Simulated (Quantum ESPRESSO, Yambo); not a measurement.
Related calculations, starting from MoS2 (P6_3/mmc).

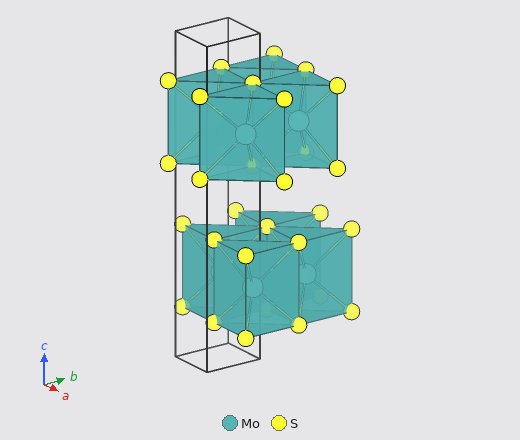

The structure (molybdenum teal, sulfur yellow). 2×2×1 cells are drawn. Some periodic images of atoms are drawn too.

The database entry behind the starting cell differs from later determinations by our own check (about 0.3 % long), so it need not match the best structure at ambient conditions.

The structure is hexagonal, space group P6_3/mmc (No. 194). The conventional cell has a = 3.169 Å, b = 3.169 Å, c = 12.324 Å, α = 90.00°, β = 90.00°, γ = 120.00°. Nearest to Mo lie 6 S at 2.41 Å. Nearest to S lie 3 Mo at 2.41 Å. Farther neighbours and most contacts between anions are not listed.

```xyz
6
Lattice="3.1690 0.0000 0.0000 -1.5845 2.7444 0.0000 0.0000 0.0000 12.3240" Properties=species:S:1:pos:R:3 pbc="T T T"
Mo    0.0000    1.8296    3.0810
Mo    1.5845    0.9148    9.2430
S     0.0000    1.8296    7.6779
S     1.5845    0.9148    1.5159
S     0.0000    1.8296   10.8081
S     1.5845    0.9148    4.6461
```

The cell and positions come from the Crystallography Open Database and are kept as given unless a step says otherwise.

G0W0 on PBE (6×6×2 mesh, Godby-Needs plasmon pole) with the screening cutoff raised and the other setting held. Program: Yambo 5.3.0.

```csv
run,1000 × cutoff^(−3/2) (eV^(−3/2)),G0W0 gap (eV)
"139 bands, screening to 204.1 eV",0.343,1.267
"139 bands, screening to 81.6 eV",1.357,1.209
"139 bands, screening to 54.4 eV",2.492,1.127
```

**Question.** Fit the values against 1000 × cutoff^(−3/2) by a straight line and predict the withheld run, 139 bands, screening to 163.3 eV (1000 × cutoff^(−3/2) = 0.4792). How good is the prediction?

Least squares: the means are x = 1.397 and y = 1.201 eV; Σ(x − x̄)(y − ȳ) = -0.1514 and Σ(x − x̄)² = 2.312, so the slope is -0.06545.

G0W0: 1.293 −0.0655 x eV, with an r.m.s. residual of 0.004 eV. It predicts 1.261 eV; the run gave 1.260 eV, a miss of −0.001 eV, 1 % of the range of the series. The prediction is good.

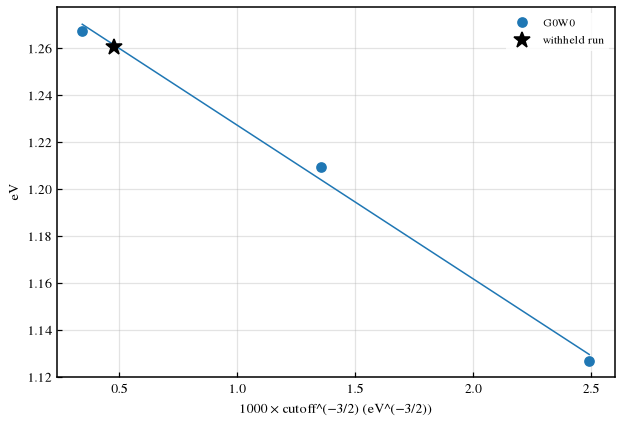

The fit and the withheld run.

An intercept here is a limit in this one setting alone. Bands and cutoff are coupled, so one setting never gives the basis limit.

Limits: not at the basis limit; no spin-orbit coupling; coarse k mesh.

Wall times in the study that this comes from, which may hold more runs than are used here (PBE, MoS2, 6 atoms, k-mesh 6×6×2, cutoff 72 Ry), on shared hosts:

| program | run | bands | hardware | wall time |
| --- | --- | --- | --- | --- |
| Quantum ESPRESSO's pw.x | SCF | – | 8 MPI ranks of Arm Neoverse V2 | 12 s |
| Quantum ESPRESSO's pw.x | states at fixed density | 473 | 8 MPI ranks of Arm Neoverse V2 | 2.3 min |

Each time is that of one step. Some steps read the files of earlier runs, which need not all be listed here.

[Paths, hosts, dates, memory and timing lines, banners, echoed tables and standing remarks are left out of the program output.]

[Logs are printed without paths, hosts, clocks, repeated set-up lines and the standing remarks that a program may print on its own settings, such as how far it seeks lower states.]

[Runs of the session that timed out or met a known fault of the program may be left out.]

[Hosts, paths, dates, database ids (printed as entryN), source tags and the programs' standing remarks are cut or masked in the printed files.]

[This study's Quantum ESPRESSO runs used version 7.5.]
